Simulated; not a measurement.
# SnO2 (Cassiterite, P4_2/mnm): ε∞ along the axis against volume, fitted and tested on a withheld row

System: SnO2 (Cassiterite, P4_2/mnm), 4 O and 2 Sn in the cell. From the study “SnO2 (Cassiterite, P4_2/mnm): zone-centre modes under pressure”.

Method: DFT LDA, scalar-relativistic, plane waves, PAW; PAW set soft_1. Settings shared by all rows: cutoff 420 eV. Spin-orbit coupling is left out, which can matter for the heavy elements here. The PAW files were made for PBE; the program adapts parts of them to the functional of the run, but their partial waves stay those of PBE, an approximation that was not tested in this session. Only the zone centre was solved, so an instability at another wavevector cannot show here.

Each row is one cell with its response, relaxed at fixed volume as far as symmetry leaves anything free; energies are extrapolated to zero smearing, and E0 is that at rest; the axis is the Cartesian z axis of the cell; imaginary frequencies occur in the series; shape and atoms are relaxed in each cell where symmetry leaves them free.

Computed values, one withheld:

```
volume (Å³/atom)  ε∞ along the axis
          10.657             4.3479
          10.894             4.4161
          11.131             4.4915
          11.367             4.5743
          11.604             4.6648
          11.723             4.7128
          11.841                  ?
          12.078             4.8695
          12.315             4.9835
          12.552             5.1048
```

Q: Fit the rows given and predict the ε∞ along the axis at volume = 11.841 Å³/atom.

**Law.** No simple law fixes how ε∞ follows the volume; over a few percent its logarithm is smooth, so a cubic in u = ln(V/11.723) is fitted. In symbols, ln ε∞ = c0 + c1 u + c2 u² + c3 u³.

**Fit.** Least squares on 9 rows gives c0 = 1.55038, c1 = 1.03141, c2 = 1.98354 and c3 = 0.399794.

| volume (Å³/atom) | ln ε∞ | computed | fit | computed − fit |
| --- | --- | --- | --- | --- |
| 10.657 | 1.4697 | 4.3479 | 4.34807 | -0.00017 |
| 10.894 | 1.4853 | 4.4161 | 4.41606 | 0.00004 |
| 11.131 | 1.5022 | 4.4915 | 4.49158 | -0.00008 |
| 11.367 | 1.5205 | 4.5743 | 4.57427 | 0.00003 |
| 11.604 | 1.5400 | 4.6648 | 4.66488 | -0.00008 |
| 11.723 | 1.5503 | 4.7128 | 4.71326 | -0.00046 |
| 12.078 | 1.5830 | 4.8695 | 4.86918 | 0.00032 |
| 12.315 | 1.6061 | 4.9835 | 4.98311 | 0.00039 |
| 12.552 | 1.6302 | 5.1048 | 5.10511 | -0.00031 |

At u = 0 the slope d ln ε∞ / d ln V is 1.03, so ε∞ rises as the cell expands.

**Prediction.** At volume = 11.841 Å³/atom, the fit gives ln ε∞ = 1.5609, so the law predicts 4.76315. The computed value is 4.7632, within one unit of its last digit of the prediction. The row lies between fitted rows, so this is an interpolation.

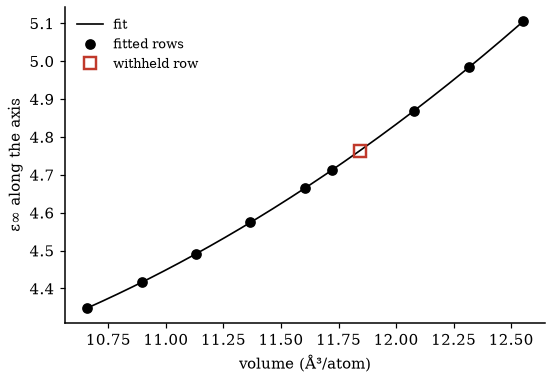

The rows, the fitted law and the withheld row.

Measured cost of this study's runs, whether or not they are used above (LDA, SnO2, 6 atoms, cutoff 420 eV), all on 8 threads of Arm Neoverse V1, shared host:

| run | k-mesh | runs | wall time |
| --- | --- | --- | --- |
| cell relaxation | 6×6×8 | 1 | 6.8 s |
| cell relaxation | 12×12×12 | 10 | 7.8 to 27 s each |
| DFPT phonons and Raman tensors | 12×12×12 | 1 | 9.1 min |
| DFPT phonons | 12×12×12 | 9 | 3.8 to 4.5 min each |

[Logs are printed without paths, hosts, clocks, repeated set-up lines and the standing remarks that a program may print on its own settings, such as how far it seeks lower states.]

[Hosts, paths, dates, database ids (printed as entryN), source tags and the programs' standing remarks are cut or masked in the printed files.]
